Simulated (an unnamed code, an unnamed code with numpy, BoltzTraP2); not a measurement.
# AlAs: Seebeck coefficient, 600 K against p-type doping, fitted and tested on a withheld row

System: AlAs, 2 Al and 2 As in the cell, space group P6_3mc. Cell as run: a = 3.971, b = 3.971, c = 6.529 Å, angles 90.0, 90.0, 120.0°, 4 atoms. From the study “AlAs: band edges, effective masses and transport”.

Method: DFT LDA, scalar-relativistic, plane waves, PAW (unnamed code). Settings shared by all rows: cutoff 420 eV. A second conduction valley lies only 0.030 eV higher, about kT at 300 K or less and within the error of the functional, so it shares the electrons and the place of the minimum is not settled. The order of the valleys is fragile: by their volume potentials in LDA the M valley drops below the k = (0, -0.5, 0.37) valley at a volume change of about -2.4 %. Semilocal functionals usually give gaps that are too small, and light masses that are too light along with them. Spin–orbit coupling is left out, which can shift and split bands of the heavier elements.

Boltzmann transport in rigid bands with a constant relaxation time, without phonon drag. Mean of the diagonal.

Computed values, one withheld:

```tsv
p-type doping (cm⁻³)	Seebeck coefficient, 600 K (μV/K)
1.000e17	826.7
1.000e18	628.4
3.000e18	533.9
1.000e19	?
3.000e19	337.9
1.000e20	240.5
3.000e20	162.2
1.000e21	95.6
```

Q: Fit the rows given and predict the Seebeck coefficient, 600 K at p-type doping = 1.000e19 cm⁻³.

**Law.** For a non-degenerate semiconductor the Seebeck coefficient moves by (k/e) ln 10 = 198 μV/K for each decade of carriers, a straight line in log10 n. Only rows with |S| over 200 μV/K (a picked bound, near the onset of degeneracy) and past any maximum of |S| are used. In symbols, S = c0 + c1 log10 n, with Seebeck coefficient, 600 K in μV/K.

**Fit.** Least squares on 5 rows: the means are 18.5908 for log10 n and 513.48 for the value; the sums about the means are Sxx = 5.66383 and Sxy = -1108.77. So c1 = Sxy/Sxx = -195.763 and c0 = 513.48 − c1 × 18.5908 = 4152.88.

```tsv
p-type doping (cm⁻³)	log10 n	computed	fit	computed − fit
1.000e17	17	826.7	824.91	1.79
1.000e18	18	628.4	629.15	-0.75
3.000e18	18.477	533.9	535.77	-1.87
3.000e19	19.477	337.9	340.00	-2.10
1.000e20	20	240.5	237.62	2.88
```

The slope is -196 μV/K a decade, 99 % of the non-degenerate 198.

**Prediction.** At p-type doping = 1.000e19 cm⁻³, log10 n = 19, so the law predicts 433.38 μV/K. The computed value is 430.8 μV/K, 2.58 below the prediction (0.6 % of it). The row lies between fitted rows, so this is an interpolation. The miss is 1.3 times the rms residual of the fit, 2.00.

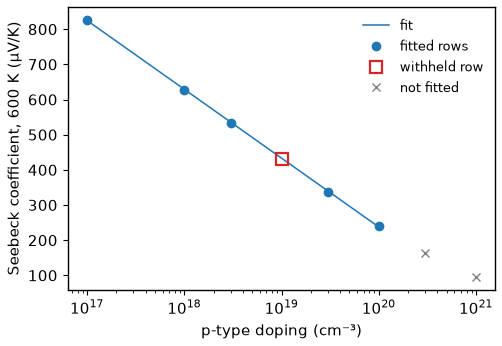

The rows, the fitted law and the withheld row.

Wall times in the study that this comes from, which may hold more runs than are used here (unnamed code, LDA, AlAs, 4 atoms, cutoff 420 eV), all on 2 threads of Arm Neoverse V2, shared host:

| run | k-mesh | dense mesh | runs | wall time |
| --- | --- | --- | --- | --- |
| SCF | 6×6×4 | – | 1 | 2.1 s |
| cell relaxation | 9×9×4 | – | 2 | 7.2 to 15 s each |
| SCF | 9×9×4 | – | 1 | 5.9 s |
| SCF, dense-mesh levels and bands, from a saved state | 9×9×4 | 18×18×10 | 1 | 24 s |
| SCF and states at listed k-points, from a saved state | 9×9×4 | – | 3 | 4.4 to 21 s each |

[Launcher and loader lines and one remark on files are left out of these logs.]

[Logs are printed without paths, hosts, clocks, repeated set-up lines and the standing remarks that a program may print on its own settings, such as how far it seeks lower states.]

[Hosts, paths, dates, database ids (printed as entryN), source tags and the programs' standing remarks are cut or masked in the printed files.]
